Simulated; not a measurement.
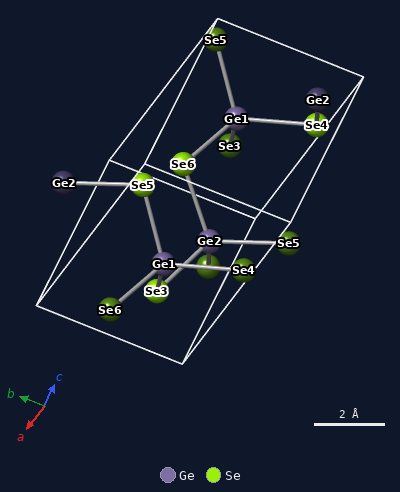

Fig. 1: The input geometry (ball-and-stick view of the reduced cell, seen at an oblique angle; neighbours outside the cell are drawn fainter; atoms are numbered from 1 in the order of the input). Near neighbours in the crystal (not all of them lie inside the picture): Ge has 4 Se at 2.38 Å; Se has 2 Ge at 2.38 Å.

## GeSe2: single-point calculation

- system: GeSe2 (6 atoms in the cell)
- method: DFT, PBE, plane waves, PAW, no spin polarisation

The structure derives from an entry of the Crystallography Open Database. Figures and captions count atoms from 1; the log counts them from 0 in places.

Output
```
Engine: dft, x86_64-unknown-linux-gnu
Pseudopotentials: kind: paw
Pseudopotential: Ge, paw, valence charge 14, recommended cutoff 420 eV (normal), Ge.paw
Pseudopotential: Se, paw, valence charge 16, recommended cutoff 420 eV (normal), Se.paw
Functional definition: PBE
  parameter kappa = 0.804
  parameter beta = 0.06672455060314922
  exchange = pbe_x(kappa = kappa, mu = beta*pi^2/3)
  correlation = pbe_c(beta = beta)
Crystal: 6 atoms, lattice volume = 150.702 Å³
Basis set: ecut = 420 eV, 2929 PW (Γ), exchange–correlation on 90×90×90 points (8 copies of the dense FFT grid, shifted against one another)
Bands: 56, of which v1, the nominal top of the filled ones, is band 46 counted from 1 (45 counted from 0)
Symmetry: 4 space group operations
Space group: I-4 (ITA 82), of the structure as read, at distance tolerance 5.3e-5 Å
k-points: 76 of 512 (time reversal used)
Non-local potential: Ge, projectors of the file, l = 0: 2, l = 1: 2, l = 2: 3, l = 3: 1
Non-local potential: Se, projectors of the file, l = 0: 2, l = 1: 2, l = 2: 3, l = 3: 1
PAW form: soft (Blöchl's): semilocal exchange-correlation on the pseudo side does not see the compensation charge
PAW one-centre angular grid: Ge, 590 points (default); XC on 64 Gauss nodes
PAW one-centre angular grid: Se, 590 points (default); XC on 64 Gauss nodes
Initial density: superposition of atomic densities (neutral atoms: chi_scale 0, normalization atom), corrected by the library's trained network
Initial wavefunctions: pseudopotential atomic-orbital guess
Functional: x = pbe(κ = 0.804, μ = 0.2195149727645171), c = pbe(β = 0.06672455060314922)
SCF iter   1: F=—  HF=-30467.593580 eV  |F-HF|=—  |Δ(HF+E_count)|=         —  Δρ=1.26e-3  dr2=2.01e-3  ethr=1.77e-3  ⟨swp⟩=6.1  Hψ=15603  notcnv=0  defer=3
preconditioner: auto → Resta (q_TF=auto, 2.513 Å⁻¹)  ε∞=3.7  [insulator: Δε(μ)=1.121 eV  Ē_g=10.335 eV  σ=0.050 eV  W_gap=1.00  n_scr=34 (ndim 8)  ℏωp=17.1 eV  f_vac=0.050  D(μ)=0.00/eV (n_scr^D=0)  ε∞_Penn≈3.7]
SCF iter   2: F=—  HF=-30467.592697 eV  |F-HF|=—  |Δ(HF+E_count)|=   8.83e-4  Δρ=7.83e-4  dr2=6.38e-4  ethr=2.18e-6  ⟨swp⟩=2.0  Hψ=6927  notcnv=0  defer=109
SCF iter   3: F=—  HF=-30467.592865 eV  |F-HF|=—  |Δ(HF+E_count)|=   1.68e-4  Δρ=2.25e-4  dr2=5.41e-5  ethr=6.94e-7  ⟨swp⟩=2.0  Hψ=6040  notcnv=0  defer=109
SCF iter   4: F=—  HF=-30467.592907 eV  |F-HF|=—  |Δ(HF+E_count)|=   4.17e-5  Δρ=9.41e-5  dr2=9.03e-6  ethr=5.88e-8  ⟨swp⟩=2.0  Hψ=6040  notcnv=0  defer=109
SCF iter   5: F=—  HF=-30467.592910 eV  |F-HF|=—  |Δ(HF+E_count)|=   3.16e-6  Δρ=3.30e-5  dr2=1.18e-6  ethr=9.82e-9  ⟨swp⟩=2.0  Hψ=7539  notcnv=0  defer=109
SCF iter   6: F=—  HF=-30467.592910 eV  |F-HF|=—  |Δ(HF+E_count)|=   1.41e-7  Δρ=1.69e-5  dr2=2.88e-7  ethr=1.28e-9  ⟨swp⟩=2.0  Hψ=7560  notcnv=0  defer=109
SCF iter   7: F=-30467.592910 eV  HF=-30467.592910 eV  |F-HF|=1.20e-8  |Δ(HF+E_count)|=   1.14e-7  Δρ=3.23e-6  dr2=1.50e-8  ethr=1.09e-10  ⟨swp⟩=12.8  Hψ=28551  notcnv=0
SCF 1 converged in 7 iterations: F = -30467.592910 eV  dr2 = 1.50e-8
  Residual-converged pass: ⟨swp⟩=1.0  Hψ=4562  notcnv=0  max |occ|·‖R‖ = 6.9e-9 eV (tolerance 1.0e-8 eV)  dr2=1.50e-8  dr2_onsite=4.70e-9  max |Δocc| = 2.8e-66
  greatest PAW one-centre occupation: 1.000 electrons in one spin orbital (limit 2), on the Se atom at site 3 (counted from 0), in its partial waves of l = 2
```

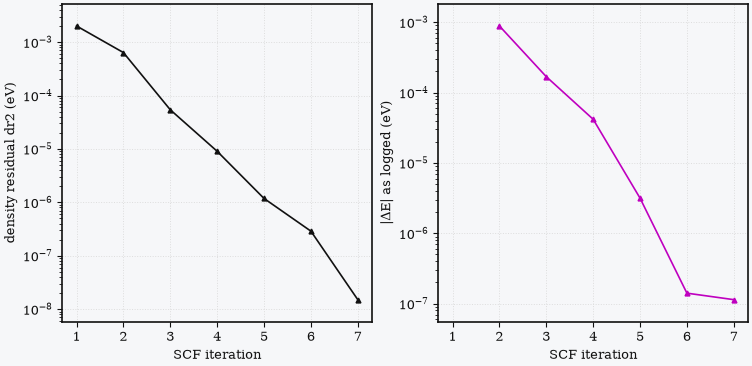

Fig. 2: Convergence of the self-consistent field: density residual dr2 and size of the energy change against the SCF iteration. The residual falls at every step.

```
SCF converged after 7 iterations
Free energy (F): -30467.592910 eV
Harris-Foulkes:  -30467.592910 eV  (|F-HF|=1.20e-8)
Internal energy: -30467.592910 eV  (E = F + TS)
E sigma→0 (E₀):  -30467.592910 eV
Fermi energy:    7.720323 eV
--- Per-component energies (eV) ---
  E_band       = -1910.919833
  E_kinetic    = 695.555963
  E_local      = -15214.525027  (includes V_loc(G=0)·N_el)
  E_nonlocal   = -1542.801718
  E_hartree    = 7212.412779
  E_xc         = -567.116682
  E_vxc        = -520.710128  (∫ρ·V_xc dr)
  E_paw        = -11686.884031  (= ΣΔE_a)
  E_vpaw       = 246.732352  (= ΣTr[D̂ρ^β])
  E_aug_tail   = -0.001717  (compensation charges beyond the density's cutoff)
  E_ewald      = -9364.232479
  E_smearing   = -0.000000  (= −TS)
  E_closure    = -0.000000  (closes the sum)
  Σ components = -30467.592910   (vs F -30467.592910, Δ=0.00e0)
--- Forces (eV/Å), atoms counted from 1 ---
  atom   1  Ge     0.00000000     0.00000000     0.00000000
  atom   2  Ge     0.00000000     0.00000000     0.00000000
  atom   3  Se    -0.00098094    -0.00015219    -0.00328864
  atom   4  Se    -0.00015219     0.00098094     0.00328864
  atom   5  Se     0.00098094     0.00015219    -0.00328864
  atom   6  Se     0.00015219    -0.00098094     0.00328864
  max |Σ_I F_I| component: 5.29e-17 eV/Å
--- Stress (GPa, compression-positive) ---
        3.318875      -0.000000      -0.000000
        0.000000       3.318875      -0.000000
       -0.000000      -0.000000       3.453507
  P = ⅓ Tr σ = 3.3638 GPa (33.638 kbar)
--- Band table (eV; the first three rows and the last of 76) ---
  k-point 0: bands = ["-40.1817", "-40.1814", "-40.1812", "-40.1812", "-40.1795", "-40.1793", "-40.1793", "-40.1791", "-40.0297", "-40.0293", "-40.0293", "-40.0292", "-39.9834", "-39.9834", "-39.9831", "-39.9831", "-39.9504", "-39.9503", "-39.9503", "-39.9503", "-17.7518", "-17.7458", "-17.7449", "-17.7396", "-17.7306", "-17.7306", "-17.7106", "-17.7095", "-17.7061", "-17.7048", "-7.2449", "-5.3173", "-5.2590", "-4.9937", "-1.7796", "0.5000", "2.6199", "2.7650", "3.4121", "3.5355", "4.5301", "4.9423", "5.0156", "6.2341", "6.9518", "7.0593", "9.0147", "9.1976", "9.7566", "11.1201", "11.3470", "11.9113", "12.8539", "13.1333", "14.6837", "15.0338"]
  k-point 1: bands = ["-40.1816", "-40.1814", "-40.1812", "-40.1812", "-40.1795", "-40.1793", "-40.1793", "-40.1792", "-40.0296", "-40.0293", "-40.0293", "-40.0293", "-39.9834", "-39.9833", "-39.9831", "-39.9831", "-39.9504", "-39.9504", "-39.9503", "-39.9502", "-17.7514", "-17.7465", "-17.7430", "-17.7390", "-17.7320", "-17.7320", "-17.7097", "-17.7089", "-17.7063", "-17.7053", "-6.9892", "-5.5817", "-5.3879", "-5.0681", "-1.5235", "0.1731", "2.5683", "3.1046", "3.1854", "3.9557", "4.6906", "4.8706", "5.3382", "6.0432", "6.4931", "6.9093", "9.1199", "9.3230", "10.7028", "11.2382", "11.5994", "11.9501", "12.2503", "13.3012", "14.6574", "15.1001"]
  k-point 2: bands = ["-40.1815", "-40.1814", "-40.1813", "-40.1812", "-40.1795", "-40.1794", "-40.1792", "-40.1792", "-40.0295", "-40.0294", "-40.0293", "-40.0293", "-39.9833", "-39.9832", "-39.9832", "-39.9832", "-39.9504", "-39.9504", "-39.9502", "-39.9502", "-17.7505", "-17.7478", "-17.7406", "-17.7381", "-17.7341", "-17.7338", "-17.7086", "-17.7082", "-17.7066", "-17.7061", "-6.6178", "-5.8840", "-5.4734", "-5.2412", "-1.1985", "-0.3005", "2.6215", "3.0952", "3.2191", "4.2997", "4.5061", "5.2426", "5.8522", "5.9409", "6.6250", "6.9214", "8.9753", "9.0463", "10.6506", "11.3407", "11.4946", "11.9291", "12.1558", "13.1685", "14.8891", "15.0996"]
  k-point 75: bands = ["-40.1816", "-40.1816", "-40.1811", "-40.1811", "-40.1794", "-40.1793", "-40.1793", "-40.1793", "-40.0295", "-40.0295", "-40.0293", "-40.0293", "-39.9834", "-39.9834", "-39.9831", "-39.9831", "-39.9504", "-39.9503", "-39.9503", "-39.9503", "-17.7485", "-17.7478", "-17.7459", "-17.7448", "-17.7281", "-17.7275", "-17.7105", "-17.7104", "-17.7054", "-17.7051", "-6.4206", "-6.3889", "-5.3208", "-5.2309", "-0.6301", "-0.4887", "3.2978", "3.3747", "4.0633", "4.3463", "4.6953", "4.8627", "5.1208", "5.4806", "6.3854", "6.5782", "8.3732", "8.4909", "9.5994", "9.7400", "11.2312", "11.2382", "13.3372", "13.3626", "13.7491", "14.1175"]
```

File rho_z.tsv
```
# z_ang	rho[e/angstrom^3]
# format = dft-planar-average/11
# lattice	-2.747935042	2.747935042	4.989387707
# lattice	2.747935042	-2.747935042	4.989387707
# lattice	2.747935042	2.747935042	-4.989387707
# sites	6
# site	32	0.000000000	0.000000000	4.989387707
# site	32	2.747935042	0.000000000	2.494693854
# site	34	1.491629259	-1.373386364	6.237566994
# site	34	1.374548679	1.256305783	-1.248179286
# site	34	1.256305783	4.121321406	1.248179286
# site	34	1.373386364	1.491629259	3.741208421
0.000000	1.449955e0
0.140539	1.373914e0
0.281078	1.175698e0
0.421617	9.246572e-1
0.562157	6.879453e-1
0.702696	5.026031e-1
0.843235	3.747307e-1
0.983774	2.935315e-1
1.124313	2.445601e-1
1.264852	2.163593e-1
1.405391	2.016243e-1
1.545931	1.960882e-1
1.686470	1.978685e-1
1.827009	2.075933e-1
1.967548	2.283195e-1
2.108087	2.656801e-1
2.248626	3.289813e-1
2.389165	4.316166e-1
2.529705	5.875327e-1
2.670244	8.011415e-1
2.810783	1.052189e0
2.951322	1.286754e0
3.091861	1.431315e0
3.232400	1.431315e0
3.372939	1.286754e0
3.513479	1.052189e0
3.654018	8.011415e-1
3.794557	5.875327e-1
3.935096	4.316166e-1
4.075635	3.289813e-1
4.216174	2.656801e-1
4.356713	2.283195e-1
4.497253	2.075933e-1
4.637792	1.978685e-1
4.778331	1.960882e-1
4.918870	2.016243e-1
5.059409	2.163593e-1
5.199948	2.445601e-1
5.340488	2.935315e-1
5.481027	3.747307e-1
5.621566	5.026031e-1
5.762105	6.879453e-1
5.902644	9.246572e-1
6.043183	1.175698e0
6.183722	1.373914e0
```

File v_z.tsv
```
# z_ang	v_es[eV]	v_tot[eV]
# format = dft-planar-average/11
# xc	pbe
# density_cutoff_ev	1680
# datasets	Ge=:simpson_from_first_knot:soft	Se=:simpson_from_first_knot:soft
# lattice	-2.747935042	2.747935042	4.989387707
# lattice	2.747935042	-2.747935042	4.989387707
# lattice	2.747935042	2.747935042	-4.989387707
# sites	6
# site	32	0.000000000	0.000000000	4.989387707
# site	32	2.747935042	0.000000000	2.494693854
# site	34	1.491629259	-1.373386364	6.237566994
# site	34	1.374548679	1.256305783	-1.248179286
# site	34	1.256305783	4.121321406	1.248179286
# site	34	1.373386364	1.491629259	3.741208421
0.000000	4.315025e0	-5.427894e0
0.140539	4.351549e0	-5.338563e0
0.281078	4.460091e0	-5.117090e0
0.421617	4.638206e0	-4.829926e0
0.562157	4.882954e0	-4.477251e0
0.702696	5.194963e0	-4.032251e0
0.843235	5.580381e0	-3.506650e0
0.983774	6.045154e0	-2.926822e0
1.124313	6.575851e0	-2.307114e0
1.264852	7.116302e0	-1.695835e0
1.405391	7.557335e0	-1.209546e0
1.545931	7.776131e0	-9.739654e-1
1.686470	7.700601e0	-1.054817e0
1.827009	7.356400e0	-1.429456e0
1.967548	6.849046e0	-1.996145e0
2.108087	6.302446e0	-2.622697e0
2.248626	5.800899e0	-3.224727e0
2.389165	5.376012e0	-3.779616e0
2.529705	5.028557e0	-4.268555e0
2.670244	4.750699e0	-4.665918e0
2.810783	4.539087e0	-4.981958e0
2.951322	4.395379e0	-5.241087e0
3.091861	4.322633e0	-5.406570e0
3.232400	4.322633e0	-5.406570e0
3.372939	4.395379e0	-5.241087e0
3.513479	4.539087e0	-4.981958e0
3.654018	4.750699e0	-4.665918e0
3.794557	5.028557e0	-4.268555e0
3.935096	5.376012e0	-3.779616e0
4.075635	5.800899e0	-3.224727e0
4.216174	6.302446e0	-2.622697e0
4.356713	6.849046e0	-1.996145e0
4.497253	7.356400e0	-1.429456e0
4.637792	7.700601e0	-1.054817e0
4.778331	7.776131e0	-9.739654e-1
4.918870	7.557335e0	-1.209546e0
5.059409	7.116302e0	-1.695835e0
5.199948	6.575851e0	-2.307114e0
5.340488	6.045154e0	-2.926822e0
5.481027	5.580381e0	-3.506650e0
5.621566	5.194963e0	-4.032251e0
5.762105	4.882954e0	-4.477251e0
5.902644	4.638206e0	-4.829926e0
6.043183	4.460091e0	-5.117090e0
6.183722	4.351549e0	-5.338563e0
```

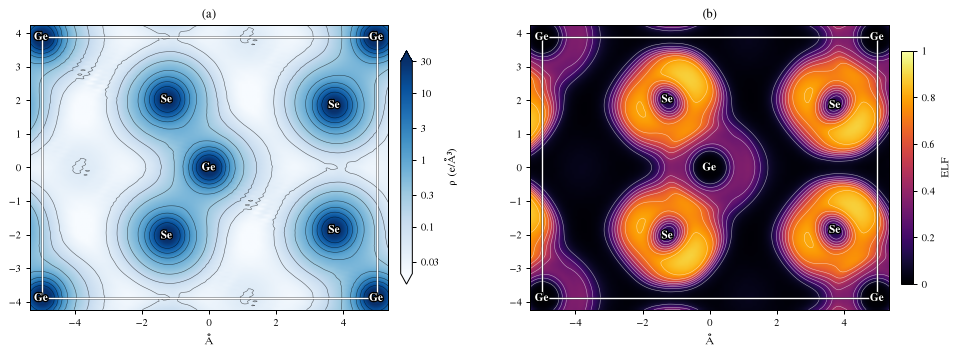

Fig. 3: (a) valence electron density; (b) electron localisation function on the (11̄0) plane of the conventional cell. Ge–Se (2.38 Å): ρ is about 0.61 e/Å³ halfway; the ELF is about 0.75 at the midpoint. Away from the nuclei the density in this plane falls to 0.02 e/Å³ at its lowest. The fields are those of the smooth PAW valence density.

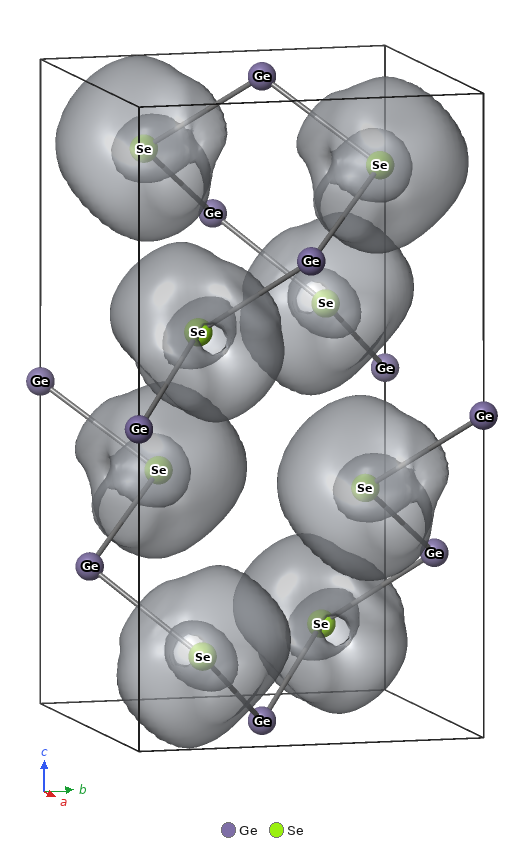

Fig. 4: Isosurface of the ELF at 0.65 (grey), seen slightly off an axis. Only the valence region is drawn (cores and ρ < 0.01 e/Å³ removed). Sticks mark near contacts. The outline is the cell set on symmetry axes. Values along the shortest contacts: Ge–Se (2.38 Å): the ELF is about 0.75 at the midpoint.

This output came from the following input.

Input
```yaml
crystal:
  lattice:
    - [-2.7479350422, 2.7479350422, 4.9893877075]
    - [2.7479350422, -2.7479350422, 4.9893877075]
    - [2.7479350422, 2.7479350422, -4.9893877075]
  atoms:
    - { symbol: Ge, position: [0.5, 0.5, 0.0] }
    - { symbol: Ge, position: [0.25, 0.75, 0.5] }
    - { symbol: Se, position: [0.3751891574, 0.8964925323, 0.0215148637] }
    - { symbol: Se, position: [0.1035074677, 0.1250223314, 0.4786966251] }
    - { symbol: Se, position: [0.8749776686, 0.3536742937, 0.9784851363] }
    - { symbol: Se, position: [0.6463257063, 0.6248108426, 0.5213033749] }
basis:
  ecutwfc: 420
  ecutrho_ratio: 4
kpoints:
  mp_grid: { grid: [8, 8, 8], shift: [0.5, 0.5, 0.5] }
hamiltonian:
  xc: pbe
scf:
  occupations: { method: gaussian, width: 0.05 }
output:
  forces: true
  stress: true
  write_density: true
  write_potential: true
  elf: true
  volumetric_format: npy
```

Launched with:
```bash
dft run input.yaml --threads 8 --pin off --max-ram 15360MiB --backend cpu --events-out ev --progress --plain --runs-dir out
```

Summary

```csv
quantity,value
outcome,converged
space group (tolerance 0.01 Å),I-42d (122)
electrons treated,92
free energy,−30467.5929 eV
Fermi energy,7.720 eV
gap on the k-point mesh,1.12 eV
pressure,3.36 GPa
largest force (length of the vector),0.003 eV/Å
hardware,"8 threads of AMD EPYC (Zen 5), 32 GiB of memory available, shared host"
wall time,2.9 s (CPU time 21 s)
peak memory,0.99 GiB
```

Settings chosen away from the usual ones: kpoints.mp_grid.shift = [0.5, 0.5, 0.5].
